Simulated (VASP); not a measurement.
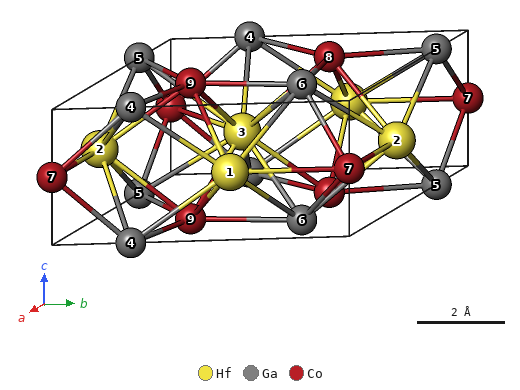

**Figure 1.** The structure (ball-and-stick view of the cell of the calculation, seen slightly off an axis; atoms are numbered from 1 in the order of the input).

## Optical-spectrum calculation, with input and output: HfGaCo (part 1 of 5)

HfGaCo (P-62m, 9 atoms in the cell), computed with Kohn-Sham DFT of a periodic cell, PBEsol with D3(BJ), VASP PAW PBE potentials, minimal, spin-polarised (VASP 6.6.1).

The structure derives from a Materials Project entry.

INCAR:
```
SYSTEM = HfGaCo
  PREC = Accurate
  ENCUT = 500
  EDIFF = 1E-7
  ISMEAR = 1
  SIGMA = 0.1
  LREAL = .FALSE.
  LASPH = .TRUE.
  NELM = 120
  ALGO = Normal
  ISIF = 2
  LWAVE = .FALSE.
  LCHARG = .FALSE.
  ISPIN = 2
  MAGMOM = 0 0 0 0 0 0 0 0 0
  LORBIT = 11
  LMAXMIX = 4
  GGA = PS
  IVDW = 12
  LOPTICS = .TRUE.
  NBANDS = 48
  NEDOS = 2000
  CSHIFT = 0.1
```

KPOINTS:
```
Automatic mesh
0
G
  5 5 8
  0 0 0
```

POSCAR:
```
HfGaCo
1.0
    6.9185409527      0.0000000000      0.0000000000
   -3.4592704763      5.9916322221      0.0000000000
    0.0000000000      0.0000000000      3.2459821500
Hf Ga Co
3 3 3
Direct
    0.0000000000      0.5993309500      0.5000000000
    0.5993309500      0.0000000000      0.5000000000
    0.4006690500      0.4006690500      0.5000000000
    0.0000000000      0.2653003300      0.0000000000
    0.2653003300      0.0000000000      0.0000000000
    0.7346996700      0.7346996700      0.0000000000
    0.0000000000      0.0000000000      0.5000000000
    0.3333333333      0.6666666667      0.0000000000
    0.6666666667      0.3333333333      0.0000000000
```

Launch command:
```bash
cat potpaw_PBE.64/Hf/POTCAR potpaw_PBE.64/Ga/POTCAR potpaw_PBE.64/Co/POTCAR > POTCAR
mpirun -np 1 vasp_std > vasp.out
```

OSZICAR:
```
N       E                     dE             d eps       ncg     rms          rms(c)
DAV:   1     0.258631521866E+03    0.25863E+03   -0.17854E+04  4800   0.955E+02
DAV:   2    -0.492843475032E+02   -0.30792E+03   -0.27972E+03  5008   0.231E+02
DAV:   3    -0.755748699913E+02   -0.26291E+02   -0.23778E+02  5968   0.738E+01
DAV:   4    -0.764591189198E+02   -0.88425E+00   -0.87303E+00  5904   0.133E+01
DAV:   5    -0.764804451845E+02   -0.21326E-01   -0.21317E-01  6312   0.184E+00    0.322E+01
DAV:   6    -0.984890892183E+02   -0.22009E+02   -0.61595E+01  5728   0.119E+02    0.451E+01
DAV:   7    -0.710329851658E+02    0.27456E+02   -0.42670E+01  6072   0.890E+01    0.124E+01
DAV:   8    -0.765979087388E+02   -0.55649E+01   -0.11110E+01  7416   0.574E+01    0.332E+01
DAV:   9    -0.713207839179E+02    0.52771E+01   -0.12462E+01  7144   0.388E+01    0.123E+01
DAV:  10    -0.705242558727E+02    0.79653E+00   -0.27791E+00  6200   0.183E+01    0.498E+00
DAV:  11    -0.704529812314E+02    0.71275E-01   -0.16876E-01  6328   0.353E+00    0.372E+00
DAV:  12    -0.703662667136E+02    0.86715E-01   -0.27918E-02  7512   0.241E+00    0.195E+00
DAV:  13    -0.703440599666E+02    0.22207E-01   -0.23373E-02  7536   0.142E+00    0.609E-01
DAV:  14    -0.703437782933E+02    0.28167E-03   -0.40160E-03  5648   0.381E-01    0.411E-01
DAV:  15    -0.703427970616E+02    0.98123E-03   -0.51731E-04  7512   0.331E-01    0.118E-01
DAV:  16    -0.703427568709E+02    0.40191E-04   -0.24751E-04  7216   0.867E-02    0.228E-02
DAV:  17    -0.703427581319E+02   -0.12610E-05   -0.29104E-05  6000   0.533E-02    0.149E-02
DAV:  18    -0.703427573999E+02    0.73200E-06   -0.16114E-06  6768   0.155E-02    0.557E-03
DAV:  19    -0.703427575248E+02   -0.12495E-06   -0.15809E-07  4000   0.266E-03    0.329E-03
DAV:  20    -0.703427577175E+02   -0.19270E-06   -0.11492E-07  3104   0.477E-03    0.269E-03
DAV:  21    -0.703427576950E+02    0.22484E-07   -0.21292E-08  2904   0.190E-03
   1 F= -.74438408E+02 E0= -.74438644E+02  d E =0.709532E-03  mag=    -0.0000
 imaginary and real dielectric function
```

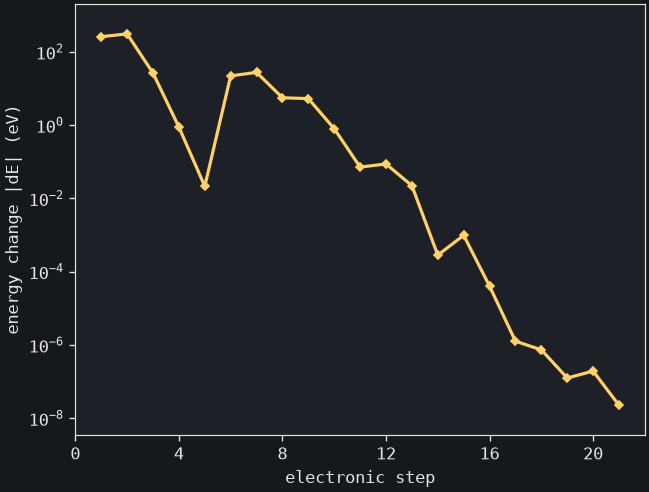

**Figure 2.** Convergence of the self-consistent field: energy change |dE| against the electronic step. It takes 21 electronic steps. The density is held fixed in the first few steps, and dE rises again when its update begins.

Parts of OUTCAR:
```
SYSTEM = HfGaCo
   PREC = Accurate
   ENCUT = 500
   EDIFF = 1E-7
   ISMEAR = 1
   LREAL = .FALSE.
   LASPH = .TRUE.
   NELM = 120
   ISIF = 2
   ISPIN = 2
   LORBIT = 11
   GGA = PS
   IVDW = 12
 IVDW          = 12
 VDW_S6        =  1.00000000  s6, scaling of the dipole-dipole dispersion
 VDW_S8        =  2.94910002  s8, scaling of the dipole-quadrupole dispersion
 VDW_A1        =  0.44659999  a1, scaling of the critical radii
 VDW_A2        =  6.17420006  a2, offset of the critical radii
 VDW_RADIUS    = 50.20216178  two-body interaction cutoff (in Angstroms)
 VDW_CNRADIUS  = 21.16708996  CN, coordination number cutoff (in Angstroms)

 ion  position               nearest neighbor table
   1  0.000  0.599  0.500-   8 2.66   8 2.66   9 2.66   9 2.66   7 2.77   4 2.82   4 2.82   5 2.93
                             5 2.93   6 2.93   6 2.93   2 3.66   3 3.66   2 3.66   3 3.66
   2  0.599  0.000  0.500-   9 2.66   9 2.66   8 2.66   8 2.66   7 2.77   5 2.82   5 2.82   6 2.93
                             6 2.93   4 2.93   4 2.93   3 3.66   3 3.66   1 3.66   1 3.66
   3  0.401  0.401  0.500-   8 2.66   8 2.66   9 2.66   9 2.66   7 2.77   6 2.82   6 2.82   5 2.93
                             5 2.93   4 2.93   4 2.93   2 3.66   2 3.66   1 3.66   1 3.66
   4  0.000  0.265  0.000-   7 2.45   7 2.45   9 2.57   8 2.57   1 2.82   1 2.82   2 2.93   2 2.93
                             3 2.93   3 2.93   6 3.18   5 3.18
   5  0.265  0.000  0.000-   7 2.45   7 2.45   8 2.57   9 2.57   2 2.82   2 2.82   3 2.93   3 2.93
                             1 2.93   1 2.93   4 3.18   6 3.18
   6  0.735  0.735  0.000-   7 2.45   7 2.45   9 2.57   8 2.57   3 2.82   3 2.82   2 2.93   2 2.93
                             1 2.93   1 2.93   4 3.18   5 3.18
   7  0.000  0.000  0.500-   4 2.45   4 2.45   6 2.45   6 2.45   5 2.45   5 2.45   1 2.77   3 2.77
                             2 2.77
   8  0.333  0.667  0.000-   5 2.57   4 2.57   6 2.57   1 2.66   1 2.66   2 2.66   2 2.66   3 2.66
                             3 2.66
   9  0.667  0.333  0.000-   4 2.57   5 2.57   6 2.57   2 2.66   2 2.66   1 2.66   1 2.66   3 2.66
                             3 2.66

  LATTYP: Found a hexagonal cell.
 ALAT       =     6.9185409527
 C/A-ratio  =     0.4691714875

  Lattice vectors:

 A1 = (   6.9185409527,   0.0000000000,   0.0000000000)
 A2 = (  -3.4592704763,   5.9916322221,   0.0000000000)
 A3 = (   0.0000000000,   0.0000000000,   3.2459821500)

Analysis of symmetry for initial positions (statically):
=====================================================================
 Subroutine PRICEL returns:
 Original cell was already a primitive cell.

 Routine SETGRP: Setting up the symmetry group for a
 hexagonal supercell.

 Subroutine GETGRP returns: Found 12 space group operations
 (whereof 12 operations were pure point group operations)
 out of a pool of 24 trial point group operations.

The static configuration has the point symmetry D_3h.

Analysis of symmetry for dynamics (positions and initial velocities):
=====================================================================
 Subroutine PRICEL returns:
 Original cell was already a primitive cell.

 Routine SETGRP: Setting up the symmetry group for a
 hexagonal supercell.

 Subroutine GETGRP returns: Found 12 space group operations
 (whereof 12 operations were pure point group operations)
 out of a pool of 24 trial point group operations.

The dynamic configuration has the point symmetry D_3h.

Analysis of structural, dynamic, and magnetic symmetry:
=====================================================================
 Subroutine PRICEL returns:
 Original cell was already a primitive cell.

 Routine SETGRP: Setting up the symmetry group for a
 hexagonal supercell.

 Subroutine GETGRP returns: Found 12 space group operations
 (whereof 12 operations were pure point group operations)
 out of a pool of 24 trial point group operations.

The overall configuration has the point symmetry D_3h.

 Subroutine INISYM returns: Found 12 space group operations
 (whereof 12 operations are pure point group operations),
 and found     1 'primitive' translations

----------------------------------------------------------------------------------------

                                     Primitive cell

  volume of cell :     134.5568

  direct lattice vectors                    reciprocal lattice vectors
     6.918540953  0.000000000  0.000000000     0.144539146  0.083449715  0.000000000
    -3.459270476  5.991632222  0.000000000     0.000000000  0.166899430  0.000000000
     0.000000000  0.000000000  3.245982150     0.000000000  0.000000000  0.308073167

  length of vectors
     6.918540953  6.918540953  3.245982150     0.166899430  0.166899430  0.308073167

  position of ions in fractional coordinates (direct lattice)
     0.000000000  0.599330950  0.500000000
     0.599330950  0.000000000  0.500000000
     0.400669050  0.400669050  0.500000000
     0.000000000  0.265300330  0.000000000
     0.265300330  0.000000000  0.000000000
     0.734699670  0.734699670  0.000000000
     0.000000000  0.000000000  0.500000000
     0.333333333  0.666666667  0.000000000
     0.666666667  0.333333333  0.000000000

  ion indices of the primitive-cell ions
   primitive index   ion index
                 1           1
                 2           2
                 3           3
                 4           4
                 5           5
                 6           6
                 7           7
                 8           8
                 9           9

----------------------------------------------------------------------------------------

 KPOINTS: Automatic mesh

Automatic generation of k-mesh.
 Grid dimensions read from file:
 generate k-points for:    5    5    8

 Generating k-lattice:

  Cartesian coordinates                     Fractional coordinates (reciprocal lattice)
     0.028907829  0.016689943  0.000000000     0.200000000  0.000000000  0.000000000
     0.000000000  0.033379886  0.000000000     0.000000000  0.200000000  0.000000000
     0.000000000  0.000000000  0.038509146     0.000000000  0.000000000  0.125000000

  Length of vectors
     0.033379886  0.033379886  0.038509146

  Shift w.r.t. Gamma in fractional coordinates (k-lattice)
     0.000000000  0.000000000  0.000000000

 Subroutine IBZKPT returns following result:
 ===========================================

 Found     25 irreducible k-points:

 Following reciprocal coordinates:
            Coordinates               Weight
  0.000000  0.000000  0.000000      1.000000
  0.200000  0.000000  0.000000      6.000000
  0.400000  0.000000  0.000000      6.000000
  0.200000  0.200000  0.000000      6.000000
  0.400000  0.200000  0.000000      6.000000
  0.000000  0.000000  0.125000      2.000000
  0.200000  0.000000  0.125000     12.000000
  0.400000  0.000000  0.125000     12.000000
  0.200000  0.200000  0.125000     12.000000
  0.400000  0.200000  0.125000     12.000000
  0.000000  0.000000  0.250000      2.000000
  0.200000  0.000000  0.250000     12.000000
  0.400000  0.000000  0.250000     12.000000
  0.200000  0.200000  0.250000     12.000000
  0.400000  0.200000  0.250000     12.000000
  0.000000  0.000000  0.375000      2.000000
  0.200000  0.000000  0.375000     12.000000
  0.400000  0.000000  0.375000     12.000000
  0.200000  0.200000  0.375000     12.000000
  0.400000  0.200000  0.375000     12.000000
  0.000000  0.000000  0.500000      1.000000
  0.200000  0.000000  0.500000      6.000000
  0.400000  0.000000  0.500000      6.000000
  0.200000  0.200000  0.500000      6.000000
   k-points           NKPTS =     25   k-points in BZ     NKDIM =     25   number of bands    NBANDS=     48
   number of dos      NEDOS =   2000   number of ions     NIONS =      9
   total plane-waves  NPLWV =  60000
   dimension x,y,z NGX =    50 NGY =   50 NGZ =   24
   dimension x,y,z NGXF=   100 NGYF=  100 NGZF=   48
   ions per type =               3   3   3
   NGX,Y,Z   is equivalent  to a cutoff of  12.01, 12.01, 12.29 a.u.
   NGXF,Y,Z  is equivalent  to a cutoff of  24.03, 24.03, 24.58 a.u.
 SYSTEM =  HfGaCo
   PREC   = accura    normal or accurate (medium, high low for compatibility)
   ISTART =      0    job   : 0-new  1-cont  2-samecut
   ICHARG =      2    charge: 1-file 2-atom 10-const
   ISPIN  =      2    spin polarized calculation?
   LNONCOLLINEAR =      F non collinear calculations
   LSORBIT =      F    spin-orbit coupling
   LASPH  =      T    aspherical Exc in radial PAW
   ENCUT  =  500.0 eV  36.75 Ry    6.06 a.u.  12.61 12.61  5.92*2*pi/ulx,y,z
   NELM   =    120;   NELMIN=  2; NELMDL= -5     # of ELM steps
   EDIFF  = 0.1E-06   stopping-criterion for ELM
   LREAL  =      F    real-space projection
   EDIFFG = 0.1E-05   stopping-criterion for IOM
   NSW    =      0    number of steps for IOM
   IBRION =     -1    ionic relax: 0-MD 1-quasi-New 2-CG
   NFREE  =      0    steps in history (QN), initial steepest desc. (CG)
   ISIF   =      2    stress and relaxation
   ISYM   =      2    0-nonsym 1-usesym 2-fastsym
   POTIM  = 0.5000    time-step for ionic-motion
   TEBEG  =    0.0;   TEEND  =   0.0 temperature during run
   PSTRESS=    0.0 pullay stress
   NELECT =      48.0000    total number of electrons
   NUPDOWN=      -1.0000    fix difference up-down
   EMIN   =  10.00;   EMAX   =-10.00  energy-range for DOS
   EFERMI =   0.00;   METHOD = LEGACY
   ISMEAR =     1;   SIGMA  =   0.10  broadening in eV -4-tet -1-fermi 0-gaus
   EFERMI_NEDOS =   21; number of points for ismear=-14 and -15
   IALGO  =     38    algorithm
   IMIX   =      4    mixing-type and parameters
     AMIX     =   0.40;   BMIX     =  1.00
     AMIX_MAG =   1.60;   BMIX_MAG =  1.00
  volume/ion in A,a.u.               =      14.95       100.89
  Fermi-wavevector in a.u.,A,eV,Ry     =   1.161056  2.194078 18.341360  1.348052
  Thomas-Fermi vector in A             =   2.297632
   LORBIT       =     11    0 simple, 1 ext, 2 COOP (PROOUT), +10 PAW based schemes
   GGA     = PS    functional components
   LHFCALC =     F    Hartree Fock is set to
   AEXX    =    0.0000 exact exchange contribution
   IVDW    =    12    specifies the selected vdW correction
   LEPSILON=     F    determine dielectric tensor
   LRPA    =     F    only Hartree local field effects (RPA)
 spin polarized calculation
 Methfessel and Paxton  Order N= 1 SIGMA  =   0.10
  energy-cutoff  :      500.00
  volume of cell :      134.56
 maximum number of plane-waves:      3468
   NGX = 25   NGY = 25   NGZ = 11

 number of electron      48.0000006 magnetization       0.0000048

 number of electron      48.0000006 magnetization      -0.0000039

 Free energy of the ion-electron system (eV)
  ---------------------------------------------------
  ext. energy  EPLUGINS =         0.00000000
  ---------------------------------------------------
  free energy    TOTEN  =       -70.34275770 eV

  energy without entropy =      -70.34346723  energy(sigma->0) =      -70.34299421

 E-fermi :   6.1316     XC(G=0): -11.9796     alpha+bet :-14.1118

 val. band max:        6.1311001037   @ k =   0.2000   0.0000   0.5000
 cond. band min:       6.1600519371   @ k =   0.2000   0.0000   0.3750
 fundamental gap:      0.0289518334
 Fermi energy:         6.1315534871

 spin component 1

 k-point     1 :       0.0000    0.0000    0.0000
  band No.  band energies     occupation
      1      -3.9051      1.00000
      2      -0.7277      1.00000
      3      -0.7277      1.00000
      4       0.7830      1.00000
      5       1.4005      1.00000
      6       1.4005      1.00000
      7       2.7034      1.00000
      8       3.0383      1.00000
      9       3.6701      1.00000
     10       3.6701      1.00000
     11       4.2603      1.00000
     12       4.2603      1.00000
     13       4.2791      1.00000
     14       4.3680      1.00000
     15       4.7816      1.00000
     16       4.7816      1.00000
     17       4.9596      1.00000
     18       4.9596      1.00000
     19       5.1304      1.00000
     20       5.1304      1.00000
     21       5.1809      1.00000
     22       5.1809      1.00000
     23       6.2891     -0.02420
     24       6.2891     -0.02420
     25       6.8834     -0.00000
     26       7.5584     -0.00000
     27       7.5584     -0.00000
     28       8.1001     -0.00000
     29       8.3716      0.00000
     30       8.5730      0.00000
     31       9.0238      0.00000
     32       9.0238      0.00000
     33       9.1443      0.00000
     34      10.2807      0.00000
     35      10.2807      0.00000
     36      10.3236      0.00000

 k-point     2 :       0.2000    0.0000    0.0000
  band No.  band energies     occupation
      1      -3.7165      1.00000
      2      -1.2120      1.00000
      3      -0.9031      1.00000
      4       0.6316      1.00000
      5       1.3060      1.00000
      6       2.1649      1.00000
      7       3.0322      1.00000
      8       3.0895      1.00000
      9       3.4018      1.00000
     10       3.6342      1.00000
     11       4.3221      1.00000
     12       4.3399      1.00000
     13       4.3523      1.00000
     14       4.5152      1.00000
     15       4.7186      1.00000
     16       4.8167      1.00000
     17       4.9159      1.00000
     18       4.9305      1.00000
     19       5.0785      1.00000
     20       5.1199      1.00000
     21       5.1249      1.00000
     22       5.2695      1.00000
     23       6.0791      0.88318
     24       6.3036     -0.01766
     25       7.0015     -0.00000
     26       7.4254     -0.00000
     27       7.4512     -0.00000
     28       8.0858     -0.00000
     29       8.4644      0.00000
     30       8.5285      0.00000
     31       8.8293      0.00000
     32       9.2156      0.00000
     33       9.2543      0.00000
     34      10.0456      0.00000
     35      10.1328      0.00000
     36      10.3218      0.00000
```

The VASP run behind this (9 atoms in its input) needed 3.5 min on one MPI rank of Intel Xeon 6975P-C (Granite Rapids). The host was shared with other jobs, which can slow a run.
